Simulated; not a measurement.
# Si: a line through an energy map

One line of a two-coordinate grid on Si (I4/mmm, No. 139; 4 atoms in the cell): equal normal strain along x, y and z is varied, at amplitude of mode 4 (135 cm⁻¹) = −0.084 Å.

Method: DFT LDA, scalar-relativistic, plane waves, PAW.

## Step 1: The structure to begin with

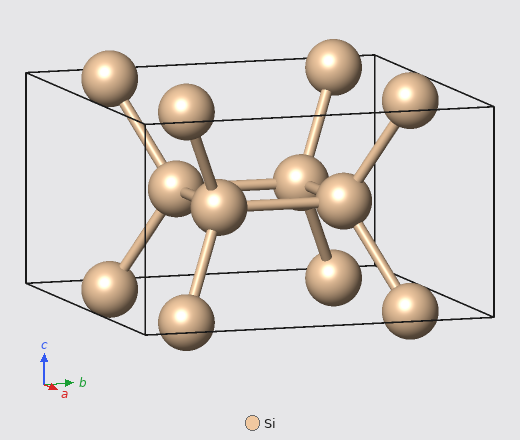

Start, viewed slightly off an axis; silicon light orange. Atoms on the faces are drawn again on the opposite ones. The cell drawn here is the conventional one.

Coordinates:

```
CELL_PARAMETERS angstrom
-3.30102 3.30102 1.90825
3.30102 -3.30102 1.90825
3.30102 3.30102 -1.90825
ATOMIC_POSITIONS crystal
Si 0.17885 0.17885 0.35769
Si 0.82115 0.82115 0.64231
Si 0.17885 0.82115 0.00000
Si 0.82115 0.17885 0.00000
```

It goes back to an entry of the Materials Project, which need not be the stable form.

This cell was relaxed beforehand with the same method: volume 20.79 Å³/atom, gap on the mesh 0.20 eV.

## Step 2: Plan of the line

The energy is mapped over a normal mode and a strain (zone-centre modes of the cell shown) (x along [1 0 0], y along [0 1 0], z along [0 0 1] of the conventional cell).

First coordinate, amplitude of mode 4 (135 cm⁻¹), largest displacement in the unstrained cell: 7 values from −0.126 Å. Second coordinate, equal normal strain along x, y and z: 7 values from −2.50 %.

Nothing else is relaxed (the pattern is fixed in fractional coordinates). Energies count from the relaxed high-symmetry cell. Points are written as (first, second).

The modes come from a phonon run on the reference cell, made beforehand.

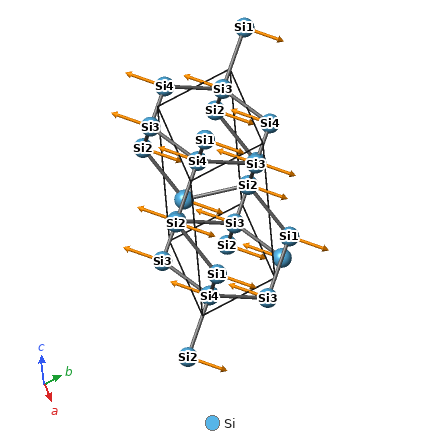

The reference structure; orange arrows give the pattern of the mode.

The patterns, per unit of each coordinate (Å):

```csv
atom,x1,y1,z1
Si1,0.000,0.000,1.000
Si2,0.000,0.000,1.000
Si3,0.000,0.000,-1.000
Si4,0.000,0.000,-1.000
```

## Step 3: The run at (−0.084 Å, −2.50 %)

input.yaml reads:

```yaml
crystal:
  lattice:
    - [-3.2184914587, 3.2184914587, 1.8605476173]
    - [3.2184914587, -3.2184914587, 1.8605476173]
    - [3.2184914587, 3.2184914587, -1.8605476173]
  atoms:
    - { symbol: Si, position: [0.1568357886, 0.1568357886, 0.3576908752] }
    - { symbol: Si, position: [0.7991449134, 0.7991449134, 0.6423091248] }
    - { symbol: Si, position: [0.2008550866, 0.8431642114, 0.0] }
    - { symbol: Si, position: [0.8431642114, 0.2008550866, 0.0] }
basis:
  ecutwfc: 420
kpoints:
  mp_grid: { grid: [10, 10, 10] }
hamiltonian:
  xc: lda
  pseudopotentials: { kind: paw, paw: { folder: soft_1 } }
scf:
  occupations: { method: gaussian, width: 0.03 }
output:
  forces: true
  stress: true
  eigenvalues: true
```

The run is started by

```bash
> dft run input.yaml --threads 1 --pin off --max-ram 2048MiB --backend cpu --events-out ev --progress --plain --runs-dir out
```

The log of the run, shortened:

```text
Warning: <dir> the record states the generating functional pbe (its physics header spells it `PBE`), which answers neither for hamiltonian.xc's functional nor for the lda family's — results may be inconsistent (PPs are generated against a specific XC)
Warning: RAYON_NUM_THREADS=1 ignored (pool sized by the plan → 1); use --threads N
[...]
Pseudopotentials: kind: paw
Pseudopotential: Si, paw, valence charge 4, recommended cutoff 420 eV (normal), <dir>
Functional definition: SPW92
[...]
Crystal: 4 atoms, lattice volume = 77.091 Å³
Basis set: ecut = 420 eV, 1463 PW (Γ)
Bands: 12, of which v1, the nominal top of the filled ones, is band 8 counted from 1 (7 counted from 0)
Symmetry: 8 space group operations
Space group: I-42m (ITA 121), of the structure as read, at distance tolerance 4.3e-5 Å
k-points: 102 of 1000 (time reversal used)
[...]
SCF iter   1: F=—  HF=-2434.721191 eV  |F-HF|=—  |Δ(HF+E_count)|=         —  Δρ=5.09e-2  dr2=2.11e0  ethr=3.10e-3  ⟨swp⟩=7.8  Hψ=10242  notcnv=0
[...]
SCF iter   7: F=-2433.987642 eV  HF=-2433.987642 eV  |F-HF|=1.04e-10  |Δ(HF+E_count)|=   3.02e-9  Δρ=8.54e-7  dr2=4.28e-10  ethr=4.20e-10  ⟨swp⟩=2.3  Hψ=4641  notcnv=0
[...]
SCF converged after 7 iterations
Free energy (F): -2433.987642 eV
[...]
E sigma→0 (E₀):  -2433.987542 eV
Entropy (-TS):   -0.000200 eV (-0.050 meV/atom)
Fermi energy:    6.632020 eV
[...]
--- Forces (eV/Å), atoms counted from 1 ---
  atom   1  Si     0.01952296     0.01952296     0.10290251
  atom   2  Si    -0.01952296    -0.01952296     0.10290251
  atom   3  Si    -0.01952296     0.01952296    -0.10290251
  atom   4  Si     0.01952296    -0.01952296    -0.10290251
[...]
--- Stress (GPa, compression-positive) ---
        7.257255      -0.000000      -0.000000
        0.000000       7.257255      -0.000000
        0.000000      -0.000000       8.182318
  P = ⅓ Tr σ = 7.5656 GPa (75.656 kbar)
--- Band table (eV; the first three rows and the last of 102) ---
  k-point 0: bands = ["-6.0727", "-1.4112", "0.8395", "0.8395", "2.5229", "5.0742", "5.0742", "6.0758", "7.9618", "8.3988", "8.3988", "8.9286"]
[...]
```

Wall time 20 s (1 thread of Arm Neoverse N1, shared host); peak memory 0.37 GiB.

Energy on the map's scale: 158 meV.

## Step 4: Grid point (−0.084 Å, −1.67 %)

Changes to input.yaml since step 3:

```diff
@@ -2,5 +2,5 @@
   lattice:
-    - [-3.2184914587, 3.2184914587, 1.8605476173]
-    - [3.2184914587, -3.2184914587, 1.8605476173]
-    - [3.2184914587, 3.2184914587, -1.8605476173]
+    - [-3.2458898988, 3.2458898988, 1.8763861253]
+    - [3.2458898988, -3.2458898988, 1.8763861253]
+    - [3.2458898988, 3.2458898988, -1.8763861253]
   atoms:
```

The run is started by

```bash
> dft run input.yaml --threads 1 --pin off --max-ram 2048MiB --backend cpu --events-out ev --progress --plain --runs-dir out
```

The log of the run, shortened:

```text
Warning: <dir> the record states the generating functional pbe (its physics header spells it `PBE`), which answers neither for hamiltonian.xc's functional nor for the lda family's — results may be inconsistent (PPs are generated against a specific XC)
Warning: RAYON_NUM_THREADS=1 ignored (pool sized by the plan → 1); use --threads N
[...]
Pseudopotentials: kind: paw
Pseudopotential: Si, paw, valence charge 4, recommended cutoff 420 eV (normal), <dir>
Functional definition: SPW92
[...]
Crystal: 4 atoms, lattice volume = 79.077 Å³
Basis set: ecut = 420 eV, 1559 PW (Γ)
Bands: 12, of which v1, the nominal top of the filled ones, is band 8 counted from 1 (7 counted from 0)
Symmetry: 8 space group operations
Space group: I-42m (ITA 121), of the structure as read, at distance tolerance 4.3e-5 Å
k-points: 102 of 1000 (time reversal used)
[...]
SCF iter   1: F=—  HF=-2434.753516 eV  |F-HF|=—  |Δ(HF+E_count)|=         —  Δρ=4.92e-2  dr2=2.02e0  ethr=3.10e-3  ⟨swp⟩=7.7  Hψ=10140  notcnv=0
[...]
SCF iter   7: F=-2434.063258 eV  HF=-2434.063258 eV  |F-HF|=6.91e-11  |Δ(HF+E_count)|=  7.37e-11  Δρ=1.02e-6  dr2=5.33e-10  ethr=3.40e-10  ⟨swp⟩=2.1  Hψ=4608  notcnv=0
[...]
SCF converged after 7 iterations
Free energy (F): -2434.063258 eV
[...]
E sigma→0 (E₀):  -2434.063198 eV
Entropy (-TS):   -0.000119 eV (-0.030 meV/atom)
Fermi energy:    6.419455 eV
[...]
--- Forces (eV/Å), atoms counted from 1 ---
  atom   1  Si    -0.00391845    -0.00391845     0.12841299
  atom   2  Si     0.00391845     0.00391845     0.12841299
  atom   3  Si     0.00391845    -0.00391845    -0.12841299
  atom   4  Si    -0.00391845     0.00391845    -0.12841299
[...]
--- Stress (GPa, compression-positive) ---
        4.476861       0.000000       0.000000
        0.000000       4.476861      -0.000000
       -0.000000      -0.000000       5.113845
  P = ⅓ Tr σ = 4.6892 GPa (46.892 kbar)
--- Band table (eV; the first three rows and the last of 102) ---
  k-point 0: bands = ["-6.1621", "-1.6224", "0.6366", "0.6366", "2.3546", "4.8246", "4.8246", "5.8209", "7.7163", "8.0639", "8.0639", "8.6491"]
[...]
```

It took 21 s on 1 thread of Arm Neoverse N1, shared host; peak memory 0.37 GiB.

Energy on the map's scale: 82 meV.

## Step 5: Point (−0.084 Å, −0.83 %)

Changes to input.yaml since step 4:

```diff
@@ -2,5 +2,5 @@
   lattice:
-    - [-3.2458898988, 3.2458898988, 1.8763861253]
-    - [3.2458898988, -3.2458898988, 1.8763861253]
-    - [3.2458898988, 3.2458898988, -1.8763861253]
+    - [-3.2736184406, 3.2736184406, 1.8924154586]
+    - [3.2736184406, -3.2736184406, 1.8924154586]
+    - [3.2736184406, 3.2736184406, -1.8924154586]
   atoms:
```

The run is started by

```bash
> dft run input.yaml --threads 1 --pin off --max-ram 2048MiB --backend cpu --events-out ev --progress --plain --runs-dir out
```

The log of the run, shortened:

```text
[...]
SCF converged after 7 iterations
Free energy (F): -2434.106069 eV
[...]
E sigma→0 (E₀):  -2434.106058 eV
Entropy (-TS):   -0.000021 eV (-0.005 meV/atom)
Fermi energy:    6.194799 eV
[...]
--- Forces (eV/Å), atoms counted from 1 ---
  atom   1  Si    -0.02679222    -0.02679222     0.15162230
  atom   2  Si     0.02679222     0.02679222     0.15162230
  atom   3  Si     0.02679222    -0.02679222    -0.15162230
  atom   4  Si    -0.02679222     0.02679222    -0.15162230
[...]
--- Stress (GPa, compression-positive) ---
        1.945002       0.000000       0.000000
       -0.000000       1.945002      -0.000000
        0.000000      -0.000000       2.334471
  P = ⅓ Tr σ = 2.0748 GPa (20.748 kbar)
--- Band table (eV; the first three rows and the last of 102) ---
  k-point 0: bands = ["-6.2496", "-1.8294", "0.4359", "0.4359", "2.1895", "4.5802", "4.5802", "5.5706", "7.4746", "7.7306", "7.7306", "8.3766"]
[...]
```

Run time: 21 s. Hardware: 1 thread of Arm Neoverse N1, shared host; peak memory 0.37 GiB.

That is 39 meV from the zero.

## Step 6: Grid point (−0.084 Å, 0.00 %)

Changes to input.yaml since step 5:

```diff
@@ -2,5 +2,5 @@
   lattice:
-    - [-3.2736184406, 3.2736184406, 1.8924154586]
-    - [3.2736184406, -3.2736184406, 1.8924154586]
-    - [3.2736184406, 3.2736184406, -1.8924154586]
+    - [-3.3010168807, 3.3010168807, 1.9082539665]
+    - [3.3010168807, -3.3010168807, 1.9082539665]
+    - [3.3010168807, 3.3010168807, -1.9082539665]
   atoms:
@@ -23 +23,5 @@
   eigenvalues: true
+  write_density: true
+  write_potential: true
+  elf: true
+  volumetric_format: npy
```

The run is started by

```bash
> dft run input.yaml --threads 1 --pin off --max-ram 2048MiB --backend cpu --events-out ev --progress --plain --runs-dir out
```

The log of the run, shortened:

```text
Warning: <dir> the record states the generating functional pbe (its physics header spells it `PBE`), which answers neither for hamiltonian.xc's functional nor for the lda family's — results may be inconsistent (PPs are generated against a specific XC)
Warning: RAYON_NUM_THREADS=1 ignored (pool sized by the plan → 1); use --threads N
[...]
Pseudopotentials: kind: paw
Pseudopotential: Si, paw, valence charge 4, recommended cutoff 420 eV (normal), <dir>
Functional definition: SPW92
[...]
Crystal: 4 atoms, lattice volume = 83.175 Å³
Basis set: ecut = 420 eV, 1631 PW (Γ)
Bands: 12, of which v1, the nominal top of the filled ones, is band 8 counted from 1 (7 counted from 0)
Symmetry: 8 space group operations
Space group: I-42m (ITA 121), of the structure as read, at distance tolerance 4.4e-5 Å
k-points: 102 of 1000 (time reversal used)
[...]
SCF iter   1: F=—  HF=-2434.726877 eV  |F-HF|=—  |Δ(HF+E_count)|=         —  Δρ=4.59e-2  dr2=1.85e0  ethr=3.10e-3  ⟨swp⟩=7.5  Hψ=10034  notcnv=0
[...]
SCF iter   7: F=-2434.117440 eV  HF=-2434.117440 eV  |F-HF|=1.77e-11  |Δ(HF+E_count)|=   2.44e-9  Δρ=1.08e-6  dr2=5.82e-10  ethr=2.75e-10  ⟨swp⟩=6.0  Hψ=7476  notcnv=0
[...]
SCF converged after 7 iterations
Free energy (F): -2434.117440 eV
[...]
E sigma→0 (E₀):  -2434.117440 eV
Entropy (-TS):   -0.000000 eV (-0.000 meV/atom)
Fermi energy:    5.969731 eV
[...]
--- Forces (eV/Å), atoms counted from 1 ---
  atom   1  Si    -0.04924549    -0.04924549     0.17158548
  atom   2  Si     0.04924549     0.04924549     0.17158548
  atom   3  Si     0.04924549    -0.04924549    -0.17158548
  atom   4  Si    -0.04924549     0.04924549    -0.17158548
[...]
--- Stress (GPa, compression-positive) ---
       -0.314589      -0.000000       0.000000
       -0.000000      -0.314589      -0.000000
        0.000000      -0.000000      -0.123477
  P = ⅓ Tr σ = -0.2509 GPa (-2.509 kbar)
--- Band table (eV; the first three rows and the last of 102) ---
  k-point 0: bands = ["-6.3337", "-2.0280", "0.2414", "0.2414", "2.0308", "4.3462", "4.3462", "5.3300", "7.2420", "7.4069", "7.4069", "8.1162"]
[...]
```

Wall time 31 s (1 thread of Arm Neoverse N1, shared host); peak memory 0.37 GiB.

The maps below are laid out on this run's own conventional cell (a, b, c = 6.602, 6.602, 3.817 Å).

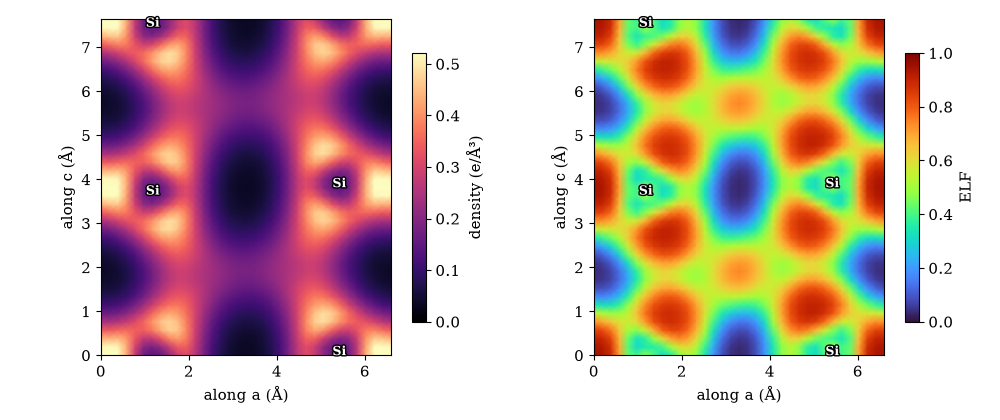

Density (left) and ELF (right) in a lattice plane of the grid's cell (edges 6.60 and 3.82 Å, at 0.179 of the third edge), which holds Si. Only atoms in the plane are labelled. Both are smooth fields of the valence electrons: close to the nuclei they are not physical.

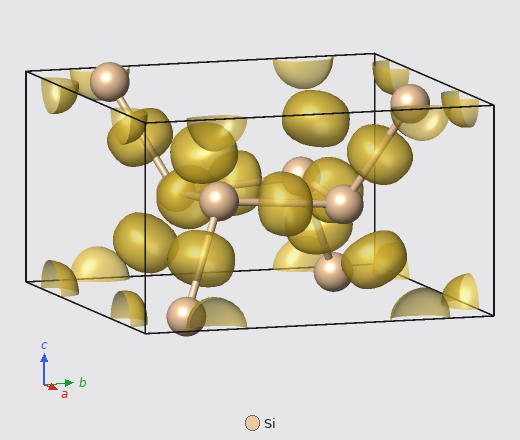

Surface of ELF = 0.85, drawn in one cell.

Outside the cores ELF peaks at 0.95 on the Si–Si line, 1.0 Å from Si.

That is 28 meV from the zero.

[end of part 1 of 2]
